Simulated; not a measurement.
# Mo2C (Pbcn): electron–phonon coupling and resistivity, part 2 of 3

Aim: how strongly do electrons couple to phonons in Mo2C (Pbcn), and what resistivity does that give?

DFT PBEsol, scalar-relativistic, plane waves, PAW; PAW set soft_1.

So far. Step 2 (Relaxation): The largest force is now 0.0028 eV/Å and the largest stress component 0.049 GPa. Step 3 (Relaxing tightly for phonons): The largest force is now 2.2e-4 eV/Å and the largest stress component 6.5e-4 GPa, small enough for phonons. The relaxed cell has a, b, c = 4.714, 5.998, 5.175 Å (conventional setting).

## (4) Phonons by linear response: q 2×1×2, k 4×3×4

Before any scattering is computed, the phonons show whether the structure is a minimum.

File input.yaml:

```yaml
crystal:
  lattice:
    - [4.7141610573, 0.0, 0.0]
    - [0.0, 5.9980010731, 0.0]
    - [0.0, 0.0, 5.17549571]
  atoms:
    - { symbol: Mo, position: [0.2457411574, 0.1224015411, 0.0796732687] }
    - { symbol: Mo, position: [0.2542588426, 0.3775984589, 0.5796732687] }
    - { symbol: Mo, position: [0.7457411574, 0.3775984589, 0.9203267313] }
    - { symbol: Mo, position: [0.7542588426, 0.1224015411, 0.4203267313] }
    - { symbol: Mo, position: [0.7542588426, 0.8775984589, 0.9203267313] }
    - { symbol: Mo, position: [0.7457411574, 0.6224015411, 0.4203267313] }
    - { symbol: Mo, position: [0.2542588426, 0.6224015411, 0.0796732687] }
    - { symbol: Mo, position: [0.2457411574, 0.8775984589, 0.5796732687] }
    - { symbol: C, position: [0.0, 0.377257054, 0.25] }
    - { symbol: C, position: [0.5, 0.122742946, 0.75] }
    - { symbol: C, position: [0.0, 0.622742946, 0.75] }
    - { symbol: C, position: [0.5, 0.877257054, 0.25] }
kpoints:
  mp_grid: { grid: [4, 3, 4] }
hamiltonian:
  xc: pbesol
  pseudopotentials: { kind: paw, paw: { folder: soft_1 }, xc_functional: pbe }
scf:
  occupations: { method: methfessel_paxton, width: 0.2 }
output:
  eigenvalues: true
phonons:
  method: dfpt
  qmesh: [2, 1, 2]
  temperatures: { t_max: 1000, t_step: 50 }
  qpath:
    path:
      - [[0.0, 0.0, 0.0], [0.5, 0.0, 0.0], [0.5, 0.5, 0.0], [0.0, 0.5, 0.0], [0.0, 0.0, 0.0], [0.0, 0.0, 0.5], [0.5, 0.0, 0.5], [0.5, 0.5, 0.5], [0.0, 0.5, 0.5], [0.0, 0.0, 0.5]]
      - [[0.5, 0.0, 0.0], [0.5, 0.0, 0.5]]
    npoints: 6
```

On the command line:

```sh
$ dft run input.yaml --threads 16 --pin off --max-ram 92160MiB --backend cuda --events-out ev --progress --plain --runs-dir out --max-vram 78GiB
```

Numbers of over 12 decimals in the logs are rounded to 6 here.

The log of the run:

```text
[...]
concurrent solve slots: 9 of 16 are kept, ahead of what memory takes: no pass of the eigensolver takes more rounds on 9
[...]
Crystal: 12 atoms, lattice volume = 146.340 Å³
Basis set: ecut = 420 eV, 2851 PW (Γ), exchange–correlation on 64×96×72 points (8 copies of the dense FFT grid, shifted against one another)
Bands: 77, of which v1, the nominal top of the filled ones, is band 64 counted from 1 (63 counted from 0)
Symmetry: 8 space group operations
k-points: 18 of 48
[...]
SCF iter   1: F=—  HF=-40183.531646 eV  |F-HF|=—  |Δ(HF+E_count)|=         —  Δρ=1.61e-1  dr2=5.26e1  ethr=3.10e-3  ⟨swp⟩=4.8  Hψ=4662  notcnv=0
[...]
SCF iter   6: F=—  HF=-40169.112027 eV  |F-HF|=—  |Δ(HF+E_count)|=   3.71e-4  S|Δr|=    0.00e0  Δρ=6.43e-5  dr2=3.38e-6  ethr=7.96e-8  ⟨swp⟩=2.3  Hψ=2351  notcnv=0  defer=55
[...]
SCF iter   9: F=—  HF=-40169.112492 eV  |F-HF|=—  |Δ(HF+E_count)|=   1.80e-9  S|Δr|=    0.00e0  Δρ=5.20e-7  dr2=4.57e-10  ethr=5.59e-12  ⟨swp⟩=2.0  Hψ=1836  notcnv=0  defer=55
[...]
SCF iter  11: F=-40169.112492 eV  HF=-40169.112492 eV  |F-HF|=0.00e0  |Δ(HF+E_count)|=  7.28e-12  S|Δr|=    0.00e0  Δρ=2.76e-8  dr2=1.27e-12  ethr=1.00e-12  ⟨swp⟩=12.2  Hψ=6393  notcnv=0
SCF 1 converged in 11 iterations: F = -40169.112492 eV  dr2 = 1.27e-12
[...]
phonons: the bands overlap, so this run is a metal and interpolates without the dipole-dipole term. If the crystal is really an insulator or semiconductor, its LO-TO splitting is missing
[...]
SCF converged after 11 iterations
[...]
--- Phonons (Γ-DFPT): 6 representative perturbations + reference (Σ response iterations 30) ---
  ASR residual: 1.832e-5 → 0.000e0 eV/Å²; symmetrization residual: 7.706e-10 eV/Å²
  ASR residual per site (eV/Å²): 4.31e-6 4.31e-6 4.31e-6 4.31e-6 4.31e-6 4.31e-6 4.31e-6 4.31e-6 1.83e-5 1.83e-5 1.83e-5 1.83e-5
  Γ frequencies (cm⁻¹): 0.00 0.00 0.00 134.23 150.19 150.77 157.36 163.52 171.09 174.30 184.58 187.92 189.58 197.81 199.35 201.85 204.49 207.93 211.10 219.96 242.33 251.93 257.13 320.39 619.35 620.97 621.19 627.27 646.83 666.28 670.88 676.33 681.33 691.67 697.07 721.13
--- Phonons (arbitrary-q DFPT): 4 irreducible q on the 2×1×2 mesh ---
  q = [0.0000, 0.0000, 0.0000] (star 1, of the zone-centre solve; hermiticity 7.75e-11, symmetrization 3.65e-14): -0.00 -0.00 -0.00 134.23 150.19 150.77 157.36 163.52 171.09 174.30 184.58 187.92 189.58 197.81 199.35 201.85 204.49 207.93 211.10 219.96 242.33 251.93 257.13 320.39 619.35 620.97 621.19 627.27 646.83 666.28 670.88 676.33 681.33 691.67 697.07 721.13
  q = [0.0000, 0.0000, -0.5000] (star 1, 6 solved perturbations in 138 linear systems a pass and spin channel, the states on 18 of 48 k-point pairs; hermiticity 1.42e-10, symmetrization 5.25e-14): 115.16 115.16 116.66 116.66 148.35 148.35 158.33 158.33 182.13 182.13 188.08 188.08 188.14 188.14 202.65 202.65 203.79 203.79 210.73 210.73 235.30 235.30 285.37 285.37 622.84 622.84 625.32 625.32 650.49 650.49 663.68 663.68 682.94 682.94 703.59 703.59
[...]
sum rule: each row above includes the acoustic sum rule's correction from the zone centre's row sums; it moved no ω² by more than (0.66 cm⁻¹)²
  mesh force constants: q→R imaginary residual 0.00e0; ASR residual 1.832e-5 → 0.000e0 eV/Å²; symmetrization residual 1.421e-14 eV/Å²
  interpolated dispersion: 62 rows × 36 modes
  density of states and harmonic sums: on the 14×11×12 q-mesh, interpolated from the force constants of a 2×1×2 supercell (no non-analytic term)
  largest difference from the sums on the solved wave vectors: F 1.46e-1 eV, S 2.10e-4 and C_V 6.45e-5 eV/K
  zero-point energy: 0.765308 eV/cell   skipped modes (ω ≤ 0): 3   left out of the sums: 4.51e-5 of the cell's modes: C_V's classical limit lies that fraction below 3 k_B per atom; for a crystal, a wire or a layer, F and S can be off by more, and a phonons.interpolated_qmesh denser along its periods is the remedy for the sampling
```

The job ended after 6.3 s (1 × NVIDIA GB200 with 16 threads of Arm Neoverse V2, shared host; peak memory 2.3 GiB).

Reading the cycles: dr2 is the Hartree energy of the density residual (eV), the measure of convergence; HF is the Harris–Foulkes estimate of the energy, which meets the free energy F at convergence.

This step gave:

* zero point energy: 0.7653 eV/cell
* share of imaginary modes: 0
* highest frequency on the path or at a solved wavevector: 721.1 cm⁻¹
* Debye temperature (second moment): 765 K

Solved on the 2×1×2 mesh alone; all other wavevectors are interpolated, and an axis with one point has no dispersion of its own. Phonon branches along the path, in cm⁻¹:

```
    point  branch 1  branch 2  branch 3  branch 4  branch 33  branch 34  branch 35  branch 36
        Γ         0         0         0       134        681        692        697        721
        X       101       101       109       109        688        688        697        697
        S       107       107       115       115        683        683        696        696
        Y       102       102       116       116        687        687        704        704
        Γ         0         0         0       134        681        692        697        721
        Z       115       115       117       117        683        683        704        704
        U       130       130       130       130        692        692        692        692
        R       130       130       130       130        692        692        692        692
        T       129       129       129       129        689        689        689        689
        Z       115       115       117       117        683        683        704        704
jump to X       101       101       109       109        688        688        697        697
        U       130       130       130       130        692        692        692        692
```

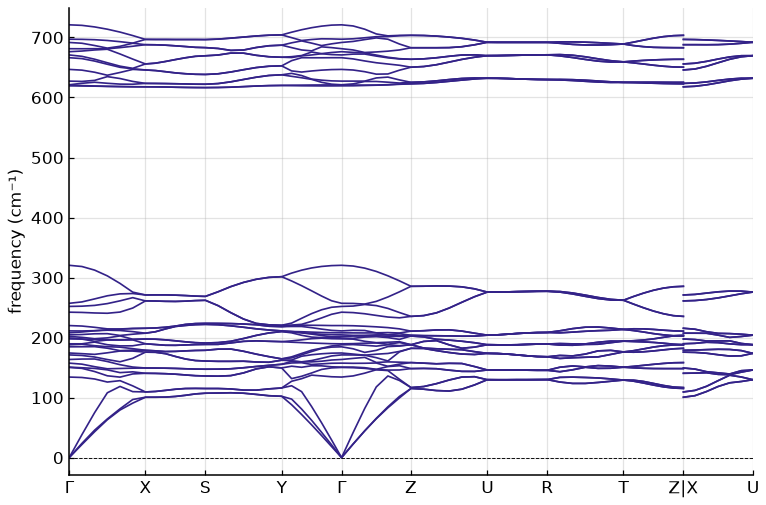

Phonon branches along the path.

Among the solved wavevectors the lowest mode, translations apart, is 101 cm⁻¹, so these are real on this k mesh.

## (5) Coupling and resistivity: q 2×1×2, k 6×4×4, scattering 8×8×8

Phonons, couplings and the Boltzmann equation in one run.

input.yaml: that of step 4 with these lines changed.

```diff
@@ -19,3 +19,3 @@
 kpoints:
-  mp_grid: { grid: [4, 3, 4] }
+  mp_grid: { grid: [6, 4, 4] }
 hamiltonian:
@@ -36 +36,5 @@
     npoints: 6
+  electrical_resistivity:
+    mesh: [8, 8, 8]
+    temperatures: [20.0, 50.0, 80.0, 100.0, 150.0, 200.0, 273.0, 300.0, 400.0, 500.0, 600.0, 800.0]
+  superconductivity: { mesh: [8, 8, 8] }
```

The log of the run:

```text
[...]
Crystal: 12 atoms, lattice volume = 146.340 Å³
Basis set: ecut = 420 eV, 2851 PW (Γ), exchange–correlation on 64×96×72 points (8 copies of the dense FFT grid, shifted against one another)
Bands: 77, of which v1, the nominal top of the filled ones, is band 64 counted from 1 (63 counted from 0)
Symmetry: 8 space group operations
k-points: 36 of 96
[...]
SCF iter   1: F=—  HF=-40183.497502 eV  |F-HF|=—  |Δ(HF+E_count)|=         —  Δρ=1.61e-1  dr2=5.25e1  ethr=3.10e-3  ⟨swp⟩=4.8  Hψ=9418  notcnv=0
[...]
SCF iter   2: F=—  HF=-40171.544911 eV  |F-HF|=—  |Δ(HF+E_count)|=    1.20e1  S|Δr|=    0.00e0  Δρ=6.87e-2  dr2=8.97e0  ethr=3.10e-3  ⟨swp⟩=2.9  Hψ=5611  notcnv=0  defer=99
[...]
SCF iter  11: F=-40169.108490 eV  HF=-40169.108490 eV  |F-HF|=0.00e0  |Δ(HF+E_count)|=  1.46e-11  S|Δr|=    0.00e0  Δρ=2.78e-8  dr2=1.20e-12  ethr=1.00e-12  ⟨swp⟩=12.2  Hψ=12586  notcnv=0
SCF 1 converged in 11 iterations: F = -40169.108490 eV  dr2 = 1.20e-12
[...]
NSCF: frozen V_eff on 36 k-points
[...]
DFPT response loops at q = (0, 0, 0) (fractional): preconditioner auto → Kerker (q_TF=auto, 2.668 Å⁻¹) (partly filled bands, converged f_vac=0.000); β = 1.00, the filter's whole step (`scf.mixing.beta` (0.50) is not read by the response loops under this deck's `scf.mixing.preconditioner`; to damp them name `kerker` or `kerker_dos`, under which they read `scf.mixing.beta`, and type it under 1.00, their step now; both keys bind the ground state too); Anderson in place of MSR1; while a model of the screening serves, it and β = 1 on shorter waves in the place of filter and β
[...]
SCF 2 converged in 11 iterations: F = -40169.108490 eV  dr2 = 1.24e-12
[...]
SCF converged after 11 iterations
[...]
mean free path at 80 K (of a tensor a third of its trace): 36.6 nm by what each carries, 30.6 by the Fermi surface alone
  Hall coefficient in a weak field at 80 K (a third of the trace): -1.849e-10 m³/C (how far it moves between the two finest meshes is not known); by each state's relaxation time: -1.833e-10 m³/C; by a constant relaxation time: -1.798e-10 m³/C
[...]
the resistivity times a path that all electrons share, by the Fermi surface of the deck's mesh alone (a third of the trace): 1.093e-15 Ω·m²
  not converged in the mesh (λ; λ_tr; the resistivity at 20 K by 37.90 %; the resistivity at 50 K by 19.83 %; the resistivity at 80 K by 19.29 %; the resistivity at 100 K by 19.05 %; the resistivity at 150 K by 18.66 %; the resistivity at 200 K by 18.30 %; the resistivity at 273 K by 17.72 %; the resistivity at 300 K by 17.51 %; the resistivity at 400 K by 16.82 %; the resistivity at 500 K by 16.32 %; the resistivity [...]
  vibrations of 4 cells: unjudged by the run; compare a larger repeat
  the changes of the potential over all sites missed a rigid shift's by 0.00 % (the site terms' by 0.02 %)
  between the force constants' wavevectors the phonons are obtained by Fourier interpolation alone: along a vector of fewer than three repeats the shortest translation of the supercell is 5.998 Å, and under 7.500 Å the phonon self-energy is left out by default: enlarge phonons.supercell (under dfpt, phonons.qmesh)
--- Superconductivity: potentials and phonons of a 2×1×2 supercell ---
           mesh         λ    ħω_log (meV)  μ* declared at (meV)
          8×8×8    0.6155          23.511               33.928
          4×4×4    0.4875          23.417               33.729
  λ by the species' shares of the modes' patterns: Mo 0.5364, C 0.0791
  with the Fermi level up to 88.4 meV (the hardest mode) off, states and modes as they are: density of states 2.8243 to 3.7870 /eV of one spin and cell, λ 0.5327 to 0.7386
  transition temperature on the deck's mesh (K), isotropic and anisotropic, restricted to the Fermi surface (FSR) and over the full bandwidth (FBW), and the last with the density of states resolved in a narrower window:
        μ*   McMillan   Allen–Dynes      iso. FSR      iso. FBW    aniso. FSR    aniso. FBW  narrow window
      0.08      8.160         8.471         7.717         7.755         7.910         7.933          7.941
      0.10      6.731         6.961         6.224         6.252         6.412         6.429          6.431
      0.12      5.421         5.590         4.918         4.939         5.098         5.112          5.109
      0.13      4.816         4.959         4.334         4.353         4.509         4.523          4.517
      0.14      4.245         4.366         3.796         3.813         3.966         3.979          3.970
      0.16      3.212         3.296         2.852         2.867         3.009         3.023          3.010
      0.20      1.604         1.640         1.459         1.472         1.585         1.599          1.581
  isotope coefficients −∂ln Tc/∂ln M under μ* = 0.13, the force constants as they are, of the isotropic transitions restricted to the Fermi surface and over the full bandwidth: Mo 0.413 and 0.416, C -0.023 and -0.023
  gaps at the Fermi level over the full bandwidth under μ* = 0.1, 1.607 K: 0.676 to 1.218 meV
[...]
not converged in the mesh (λ, the transition temperature): between neighbouring meshes, the two finest first, λ moves by 20.80 % and the anisotropic transition temperature over the full bandwidth at μ* = 0.13 by 62.08 %; converged means that the two finest part by at most 2.00 % and 5.00 %
  vibrations of 4 cells: unjudged by the run; compare a larger repeat
[...]
```

Run time: 2.2 min. Hardware: 1 × NVIDIA GB200 with 16 threads; peak memory 5 GiB; 24 min of CPU time.

Numbers from this step:

```yaml
zero_point_energy: 0.7644 eV/cell
highest_frequency_on_the_path_or_at_a_solved_wavevector: 713.2 cm⁻¹
resistivity_at_300_k: 31.14 μΩ cm, mean of the axes
coupling_constant_lambda: 0.6155
density_of_states_at_the_fermi_level: 3.166 states/eV a spin and cell
log_mean_phonon_energy_omega_log: 23.51 meV
transport_coupling_constant_lambda_tr: 0.6144, 0.6149, 0.6194 (xx, yy, zz)
drude_plasma_energy: 4.858, 4.075, 5.002 eV (xx, yy, zz)
resistivity_times_mean_free_path: 9.753, 14.29, 8.732 × 10⁻¹⁶ Ω m² (xx, yy, zz)
second_moment_phonon_energy_omega: 33.93 meV
```

Resistivity, by row:

```
T (K)  ρ_xx (μΩ cm)     ρ_yy      ρ_zz  ρ by Ziman's lowest order, mean  ρ by relaxation times, mean  within 2 % of the coarser mesh
   20      0.006822  0.01082  0.007301                          0.01616                      0.00956                              no
   50        0.7074    1.012     0.675                            1.173                         0.81                              no
   80         3.155    4.497     2.991                            4.209                        3.567                              no
  100         5.278    7.545     5.009                            6.607                        5.964                              no
  150         10.85    15.61     10.32                            12.83                        12.28                              no
  200         16.39     23.7     15.62                            19.14                        18.59                              no
  273         24.39    35.52     23.37                            28.39                        27.76                              no
  300         27.31    39.89     26.23                            31.81                        31.14                              no
  400          37.9    55.94     36.79                            44.38                        43.52                              no
  500         48.15    71.82     47.31                            56.81                        55.72                              no
  600         58.14    87.61     57.86                            69.19                        67.82                              no
  800         77.68    119.2     79.33                            93.99                        91.99                              no
```

By its own test the run is not converged in the mesh. λ = 0.616 and 31.1 μΩ cm at 300 K. The run's own test puts 18 % between its two finest meshes on the component of the resistivity at 300 K that moves most, so it is not converged. By the run's own test λ moves by 21 % between its two finest scattering meshes.

## (6) Coupling and resistivity: q 2×2×2, k 6×4×6, scattering 8×8×8

The next rung changes the q mesh, which sets the reach of the force constants and couplings; the k mesh of the density and its response; the phonon self-energy between the q points, now taken in.

input.yaml: that of step 5 with these lines changed.

```diff
@@ -19,3 +19,3 @@
 kpoints:
-  mp_grid: { grid: [6, 4, 4] }
+  mp_grid: { grid: [6, 4, 6] }
 hamiltonian:
@@ -29,3 +29,3 @@
   method: dfpt
-  qmesh: [2, 1, 2]
+  qmesh: [2, 2, 2]
   temperatures: { t_max: 1000, t_step: 50 }
```

The log of the run:

```text
Warning: phonons: the dynamical matrix that this run interpolates holds no multipole term above the dipole-dipole one, and a site of this crystal is no centre of inversion, so its interpolated transverse optical and acoustic branches and sound speeds can stay off near Gamma, and the density of states and the thermodynamics with them. What a run solves at a wave vector of phonons.qpoints, Gamma apart, where the deck admits one, is free of this, and under fd what a larger phonons.supercell samples
[...]
0.12      4.916         5.059         4.449         4.469         4.630         4.643          4.640
      0.13      4.327         4.448         3.886         3.904         4.063         4.075          4.069
      0.14      3.777         3.877         3.372         3.388         3.542         3.554          3.545
      0.16      2.792         2.860         2.479         2.493         2.634         2.647          2.634
      0.20      1.306         1.333         1.197         1.209         1.317         1.330          1.313
[...]
vibrations of 8 cells: unjudged by the run; compare a larger repeat
[...]
[key lines of the parts left out:]
SCF converged after 10 iterations
```

Elapsed: 3.9 min, on 1 × NVIDIA GB200 with 16 threads; peak memory 6.4 GiB.

Numbers from this step:

```
zero point energy                                       : 0.7675 eV/cell
highest frequency on the path or at a solved wavevector : 716.4 cm⁻¹
Debye temperature (second moment)                       : 766 K
resistivity at 300 K                                    : 29.91 μΩ cm, mean of the axes
coupling constant λ                                     : 0.5925
log mean phonon energy ħω_log                           : 24.27 meV
transport coupling constant λ_tr                        : 0.5946, 0.5907, 0.5991 (xx, yy, zz)
Drude plasma energy                                     : 4.856, 4.073, 4.997 eV (xx, yy, zz)
resistivity times mean free path                        : 9.757, 14.29, 8.744 × 10⁻¹⁶ Ω m² (xx, yy, zz)
second-moment phonon energy ħω₂                         : 34.55 meV
```

By its own test the run is not converged in the mesh. λ = 0.593 and 29.9 μΩ cm at 300 K, against 0.616 and 31.1 in the run with q 2×1×2, k 6×4×4, scattering 8×8×8 (-3.7 % and -3.9 %). The run's own test puts 18 % between its two finest meshes on the component of the resistivity at 300 K that moves most, more than that change; on the next coarser mesh the mean ρ changes by -4.7 % between the two runs, against -3.9 % on the finest. By the run's own test λ moves by 21 % between its two finest scattering meshes.

(Continued in part 3 of 3.)

[Logs are printed without paths, hosts, clocks, repeated set-up lines and the standing remarks that a program may print on its own settings, such as how far it seeks lower states.]

[Hosts, paths, dates, database ids (printed as entryN), source tags and the programs' standing remarks are cut or masked in the printed files.]
